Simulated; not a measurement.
# H_i (bond centre, by F) (0) in a 72-atom cell of MgF2 (P4_2/mnm), part 2 of 2

Wanted: the geometry of H_i (bond centre, by F) at charge 0 in MgF2 (P4_2/mnm), and the states that it brings. We take a cell of 72 host atoms with 1 H put in.

Plane-wave PAW DFT, PBEsol; relaxation and single points of a defect supercell.

So far: The starting structure; Relaxation, PBEsol.

**2. Relaxation, PBEsol (continued)**

Level of this step: plane-wave PAW DFT, PBEsol; relaxation of all atoms of a defect supercell; PAW set soft_1.

Relaxation path:

```
step  energy less that of the first step (eV)  largest force component (eV/Å)
   1                                   0.0000                         19.3643
   2                                  -3.7809                         13.0571
   3                                  -7.7862                          4.1300
   4                                  -9.1940                          1.8527
   5                                  -9.5973                          0.5688
   6                                  -9.7778                          0.7475
   7                                  -9.9887                          0.7188
   8                                 -10.2301                          0.5852
   9                                 -10.4777                          0.4106
  10                                 -10.7210                          0.3265
  11                                 -10.8469                          0.1273
  12                                 -10.8725                          0.0106
  13                                 -10.8725                          0.0105
  14                                 -10.8725                          0.0297
  15                                 -10.8727                          0.0120
```

Relaxation step 14 was tried and not accepted.

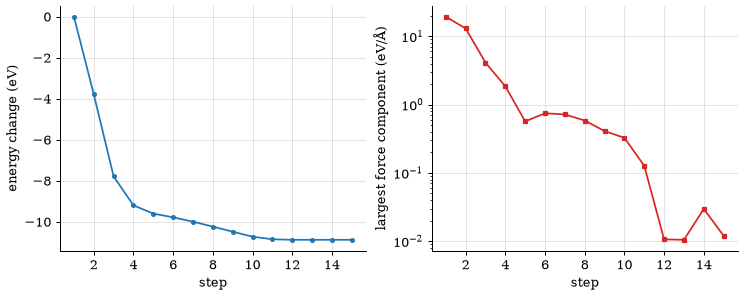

Energy and largest force along the relaxation.

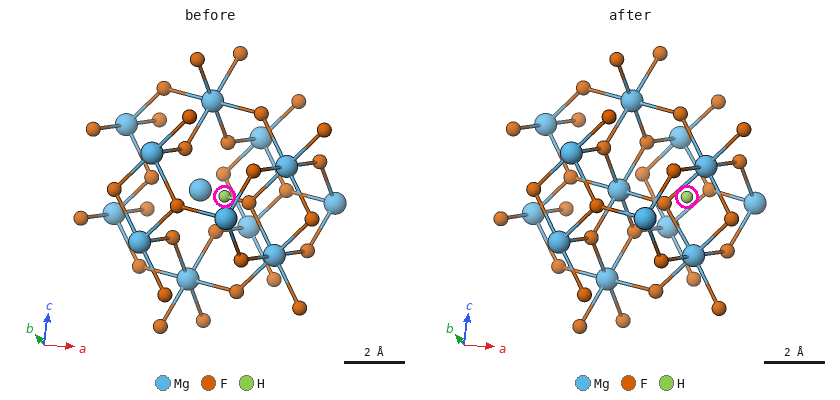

Before and after: the atoms that start within 5 Å of the centre. H73, which moves most, is ringed if it is among them.

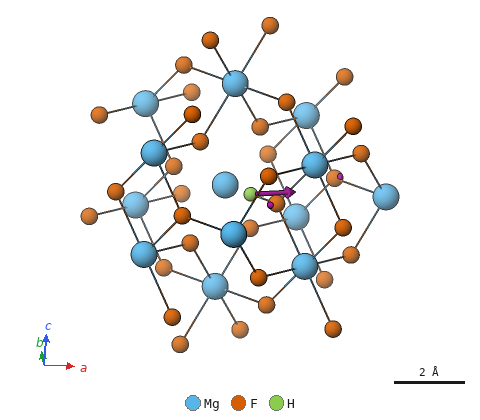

Displacements in the relaxation from the typed sites near the centre, scaled, the mean shift taken out; the longest in the cell stands for 1.74 Å.

The atoms that moved most (Å, from the sites as typed, ahead of the random displacement, the mean shift of all atoms taken out):

| atom | dx | dy | dz | length |
| --- | --- | --- | --- | --- |
| H73 | 1.593 | 0.691 | -0.016 | 1.737 |
| F28 | -0.197 | -0.204 | 0.001 | 0.283 |
| F66 | 0.153 | 0.186 | 0.001 | 0.241 |
| F15 | -0.002 | -0.058 | 0.019 | 0.061 |
| F53 | -0.042 | 0.039 | 0.019 | 0.061 |
| F9 | -0.002 | -0.058 | -0.018 | 0.061 |
| F47 | -0.043 | 0.039 | -0.018 | 0.061 |
| Mg25 | -0.045 | -0.020 | 0.000 | 0.049 |

The largest force component ends at 0.0120 eV/Å, within the tolerance of 0.02 eV/Å. The energy fell by 10.87 eV, counted from the randomly displaced start.

Neighbours of H73 at the end:

```
atom  distance (Å)
 F28         1.933
 F66         1.939
 F27         2.281
 F65         2.282
 F33         2.297
 F71         2.298
Mg25         2.341
Mg61         2.345
```

**3. Levels and charges at this geometry**

The relaxed structure is kept and the sampling changed to a 2×2×2 shifted mesh. This run also reports how far each state near the gap is spread, and the spin density at the nuclei.

The sampling is now a 2×2×2 shifted mesh.

Input file q0_M1.point/input.yaml:

```yaml
crystal:
  checkpoint: "../q0_M1.relax.run"
  host: checkpoint
basis:
  ecutwfc: 420
  xc_grid: 2
hamiltonian:
  xc: pbesol
  pseudopotentials: { kind: paw, paw: { folder: soft_1 }, xc_functional: pbe }
kpoints:
  mp_grid: { grid: [2, 2, 2], shift: [0.5, 0.5, 0.5] }
magnetization:
  spin_polarized: true
  initial_magnetization: 1
  spin_locking: { lock_magnetization: hard }
scf:
  occupations: { method: fermi_dirac, width: 0.01 }
  max_iter: 80
output:
  forces: true
  eigenvalues: true
  charged_corrections:
    epsilon: [2.03, 2.03, 2.06]
    static_epsilon: [5.73, 5.73, 4.84]
    defect_position: [0.32573, 0.67427, 0.5]
  eigenstates: { localisation: true }
  populations: true
  efg: {}
checkpoint:
  read: "../q0_M1.relax.run"
  write: "../q0_M1.point.run"
  compress: false
  write_wavefunctions: false
  write_every: 100000
```

Started as:

```bash
$ dft run input.yaml --threads 4 --pin off --max-ram 7536MiB --backend cpu --events-out ev --progress --plain --runs-dir out
```

Numbers of over 12 decimals in the logs are rounded to 6 here.

What it wrote:

```text
[...]
crystal.checkpoint: the structure is that of <dir>, a `relax` run, at its step 15: its result, under pbesol at a charge of 0 e; 73 atoms read, 0 with a starting moment; crystal.structure_sha256 for this input is
[...]
Crystal: 73 atoms, lattice volume = 791.292 Å³
Basis set: ecut = 420 eV, 15483 PW (Γ), exchange–correlation on 128×128×128 points (8 copies of the dense FFT grid, shifted against one another)
Bands: 362, of which v1, the nominal top of the filled ones, is band 289 counted from 1 (288 counted from 0)
Symmetry: 1 space group operations
[...]
k-points: 4 of 8 (time reversal used)
[...]
Stability of the state it starts from, as read at its close in the collinear treatment: not read negative (Ritz values of 1 − χ₀K, real part plus size of imaginary part, from 0.99 to 1.1, by its mixing steps under no symmetry); [...]
Starting moments: Σ|m| = 1 μB on 73 of 73 sites; this step starts from the density that it was given
[...]
iter 1 solved again at ethr=2.88e-8 eV; its pass at ethr=3.10e-3 eV (dr2=1.66e-4 eV) is discarded
[...]
SCF iter   4: F=-84443.392681 eV  HF=-84443.392681 eV  |F-HF|=5.82e-11  |Δ(HF+E_count)|=   7.17e-9  Δρ=3.24e-7 (↑3.24e-7 ↓2.85e-7)  dr2=7.23e-10  dr2_m=2.65e-10  M=1.000 μB ∫|m|=1.037 μB  ethr=2.85e-12  ⟨swp⟩=3.0  Hψ=5502  notcnv=0
SCF 1 converged in 4 iterations: F = -84443.392681 eV  dr2 = 7.23e-10
[...]
SCF converged after 4 iterations
Magnetization: 1.0000 μB (289.0000 up, 288.0000 down)
Absolute magnetization: 1.0368 μB (∫|ρ↑−ρ↓|, with the PAW one-centre terms)
[...]
Per-site moments (μB) at R_I (Å): [(1.5382726319096795e-5, 0.819916), (1.2910662979785815e-5, 0.820023), (3.6112638637800333e-5, 0.821407), [... 70 left out ...]
Free energy (F): -84443.392681 eV
[...]
Internal energy: -84443.392681 eV  (E = F + TS)
E sigma→0 (E₀):  -84443.392681 eV
Fermi energy:    6.794722 (↑ 7.664207, ↓ 5.115536) eV
[...]
--- Forces (eV/Å), atoms counted from 1 ---
  atom   1  Mg     0.00391356    -0.00088332    -0.00076157
  atom   2  Mg     0.00242360    -0.00133068    -0.00087815
  [... 22 atoms left out ...]
  atom  25  Mg    -0.00396078     0.00428490     0.00077335
  [... 1 atom left out ...]
  atom  27  F     -0.00417057     0.00020814    -0.00396067
  atom  28  F     -0.00637886    -0.01173490     0.00027571
  atom  29  F     -0.00033955    -0.00162566     0.00307467
  atom  30  F      0.00042792     0.00126410    -0.00065110
  [... 2 atoms left out ...]
  atom  33  F     -0.00440709     0.00142255     0.00427701
  [... 1 atom left out ...]
  atom  35  F      0.00003884    -0.00247454    -0.00292093
  [... 26 atoms left out ...]
  atom  62  Mg     0.00357741     0.00020361     0.00274753
  [... 5 atoms left out ...]
  atom  68  Mg     0.00261935     0.00144155    -0.00195340
  [... 4 atoms left out ...]
  atom  73  H      0.00819328     0.00688807     0.00157915
  max |Σ_I F_I| component: 4.86e-6 eV/Å
--- PAW observables at the nuclei: V_zz in 10²¹ V/m², potentials from the cell's mean, atoms counted from 1 ---
  [... 48 lines on atoms farther from the defect left out ...]
  atom  25  Mg V_zz =    +0.615122   η = 0.5176   by run symmetry: allowed
            electrostatic potential = -1100.031622 V   contact ρ = 7790.537481 e/Å³   contact ρ_s (e/Å³): all electrons +0.024370, valence +0.023673
  [... 2 lines on atoms farther from the defect left out ...]
  atom  27  F  V_zz =    -4.945146   η = 0.3804   by run symmetry: allowed
[...]
atom  28  F  V_zz =    -3.872081   η = 0.4533   by run symmetry: allowed
[...]
atom  29  F  V_zz =    -5.133899   η = 0.3458   by run symmetry: allowed
[...]
atom  30  F  V_zz =    -5.028118   η = 0.3404   by run symmetry: allowed
[...]
atom  33  F  V_zz =    -4.955622   η = 0.3788   by run symmetry: allowed
[...]
atom  35  F  V_zz =    -5.135519   η = 0.3462   by run symmetry: allowed
[...]
atom  62  Mg V_zz =    +0.725766   η = 0.5699   by run symmetry: allowed
[...]
atom  68  Mg V_zz =    +0.722396   η = 0.5745   by run symmetry: allowed
[...]
atom  73  H  V_zz =    +0.216316   η = 0.0452   by run symmetry: allowed
[...]
--- Band table (eV; the first three rows and the last of 8) ---
[...]
[... further k-points left out ...]
--- Löwdin populations: 73 sites ---
  site symbol       q [e]    m [muB]
     0     Mg      8.3442     0.0000
     1     Mg      8.3442     0.0000
  [... 22 atoms left out ...]
    24     Mg      8.3530     0.0076
  [... 1 atom left out ...]
    26      F      7.7660     0.0178
    27      F      7.7383     0.0526
    28      F      7.7757     0.0004
    29      F      7.7755     0.0003
  [... 2 atoms left out ...]
    32      F      7.7666     0.0169
  [... 1 atom left out ...]
    34      F      7.7757     0.0004
  [... 26 atoms left out ...]
    61     Mg      8.3479     0.0029
  [... 5 atoms left out ...]
    67     Mg      8.3478     0.0028
  [... 4 atoms left out ...]
    72      H      1.0781     0.7828
  spilling = 0.004306 (of n_electrons = 577.000000)
```

The job ended after 2.9 min (4 threads of Arm Neoverse V1, shared host; peak memory 5.3 GiB).

Reading the cycles: dr2 is the Hartree energy of the density residual (eV), the measure of convergence; HF is the Harris–Foulkes estimate of the energy, which meets the free energy F at convergence.

Under PBEsol at a 2×2×2 shifted mesh the largest force component on this structure is 0.01 eV/Å.

From eigenstates.tsv, first k-point; energies on the run's zero. The participation number counts the atoms that a state is spread over, of 73; bands count from 0.

```
spin  band  energy (eV)  occupation  participation  largest share on  share
down   282        1.856        1.00           35.4               F53   0.05
down   283        1.866        1.00           34.4               F63   0.05
down   284        1.909        1.00           38.2                F6   0.04
down   285        1.927        1.00           32.7               F24   0.05
down   286        1.932        1.00           32.8               F17   0.05
down   287        2.132        1.00           47.8               F52   0.02
down   288        8.099        0.00            3.1               H73   0.55
down   289        9.933        0.00           64.9               H73   0.04
down   290       10.954        0.00           61.1               F30   0.03
down   291       10.992        0.00           56.4               F34   0.04
down   292       11.315        0.00           51.8                F6   0.04
  up   283        1.861        1.00           33.0               F59   0.05
  up   284        1.901        1.00           32.2               F52   0.06
  up   285        1.922        1.00           31.3               F24   0.06
  up   286        1.929        1.00           31.9               F17   0.05
  up   287        2.125        1.00           46.6               F52   0.03
  up   288        5.491        1.00            2.7               H73   0.59
  up   289        9.838        0.00           70.0                F6   0.02
  up   290       10.940        0.00           61.3               F30   0.03
  up   291       10.979        0.00           56.1               F34   0.04
  up   292       11.219        0.00           55.2                F6   0.04
  up   293       11.967        0.00           60.5               F34   0.03
```

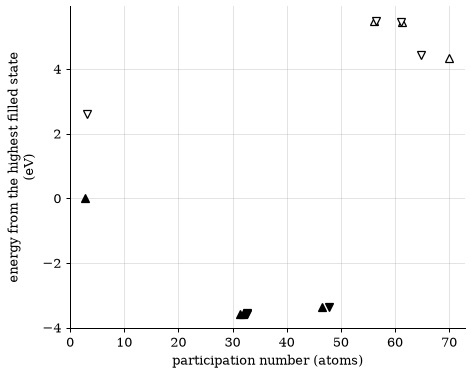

States next to the filling edge at the first k-point: energy against spread. Filled marks are occupied, open marks empty; triangles up and down are the spins.

Under PBEsol at the first k-point of a 2×2×2 shifted mesh, the highest filled state is spin up, spread over 3 of 73 atoms, and the lowest empty one, 2.61 eV above it, is spin down, spread over 3 of 73 atoms.

Valence electrons by atom (Löwdin), nearest atoms first, with the excess over far atoms of the same element, which can also hold differences between inequivalent host sites (the log counts sites from 0):

| atom | distance from the centre (Å) | electrons | excess |
| --- | --- | --- | --- |
| Mg25 | 1.01 | 8.353 | 0.009 |
| F28 | 1.04 | 7.738 | -0.038 |
| H73 | 1.74 | 1.078 | - |
| F27 | 2.24 | 7.766 | -0.010 |
| F33 | 2.24 | 7.767 | -0.010 |
| F29 | 2.27 | 7.776 | -0.001 |
| F35 | 2.28 | 7.776 | -0.001 |
| Mg62 | 2.76 | 8.348 | 0.004 |

The largest moments in the atoms' spheres: H73 0.57, F28 0.06, F66 0.06, F27 0.02, F65 0.02, F33 0.02 μB.

Isotropic hyperfine couplings from the contact spin densities (Fermi contact term with core polarisation, no dipolar part), the largest:

```csv
atom,isotope,distance from the centre (Å),contact spin density (e/Å³),A (MHz)
H73,1H,1.74,1.99,1321.0
F28,19F,1.04,0.802,500.3
F66,19F,3.53,0.790,492.6
F27,19F,2.24,0.315,196.4
F65,19F,3.39,0.314,195.7
F33,19F,2.24,0.299,186.2
F71,19F,3.39,0.298,185.7
F15,19F,3.46,0.0122,7.6
F53,19F,5.59,0.0121,7.6
F9,19F,3.46,0.0120,7.5
```

From the caveats of place-levels on the PBEsol run of this state at a 2×2×2 shifted mesh, each cut to its opening words:

- charge 0 (1 μB): its displacements don't fall off away from the defect: farther atoms stand 0.017 Å off the host's places
- charge 0 (1 μB): flagged: stability check not made

**4. Summary of results**

- charge: 0
- total moment: 1.00 μB, locked in the input
- energy gained in the first finished relaxation of this state as set up: 10.87 eV, from the start as set up
- largest displacement from the places given at the start: 1.74 Å
- neighbours of H73: F 1.93, F 1.94, F 2.28, F 2.28, F 2.30, F 2.30, Mg 2.34, Mg 2.35 Å
- highest filled state at the first k-point: spin up, spread over 3 of 73 atoms
- lowest empty state at the first k-point: 2.61 eV above it, spin down, spread over 3 of 73 atoms
- largest moment in an atom's sphere: 0.57 μB on H73
- largest contact hyperfine coupling: 1321 MHz (1H, H73)

At charge 0 the cell relaxes by 10.87 eV from its start (a figure that depends in part on that start) in its first finished relaxation; after the last one (PBEsol) atoms stand up to 1.74 Å from the places given at the start; at the first k-point the highest filled state is spread over 3 of 73 atoms and the lowest empty one lies 2.61 eV above it. place-levels (PBEsol) holds charge 0 at 1 μB, and puts (+1/0) at 5.45 eV (no change of the lowest state) and (0/−1) at 4.82 eV (no change of the lowest state) above the valence top, with a gap of 6.89 eV. The energy fell by 10.873 eV from the randomly displaced start; against the sites as typed, H73 ends farthest off, by 1.74 Å, once the mean shift is taken out. H73 ends 1.74 Å from where it was put, so the defect's name tells the start alone. Keep in mind: PBEsol makes the gap too small and tends to spread out bound carriers.

[Logs are printed without paths, hosts, clocks, repeated set-up lines and the standing remarks that a program may print on its own settings, such as how far it seeks lower states.]

[Hosts, paths, dates, database ids (printed as entryN), source tags and the programs' standing remarks are cut or masked in the printed files.]

[A defect's name tells the site on which it was built; relaxed atoms can leave that site.]

[For some hosts the program warned that the k-mesh of the response run may be too coarse for force constants and the static dielectric constant; such warnings are not shown here.]
